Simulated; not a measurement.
# The crystal structure of VPbO₃

VPbO₃, tetragonal, space group P4mm (No. 99), a = 3.805 Å and c = 5.002 Å. This is the relaxed structure, by PBE.

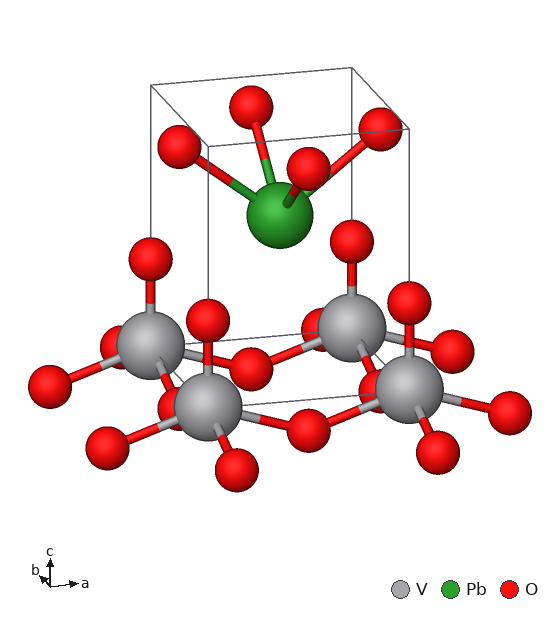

The frame is the conventional cell. Atoms beyond the cell are drawn where they complete the neighbours of those inside.

## Exercises

1. How many O atoms surround each V, and how far away?
2. How many O atoms surround each Pb, and how far away?

## Answers

1. Five O, one at 1.65 Å and four at 2.00 Å.
2. Four O, 2.41 Å away.

Cost of the run (cell relaxation, PBE, spin-polarised, VPbO3, 10 atoms, k-mesh 6×6×6, cutoff 420 eV): 64 s of wall time on 8 threads of Arm Neoverse V2, shared host.
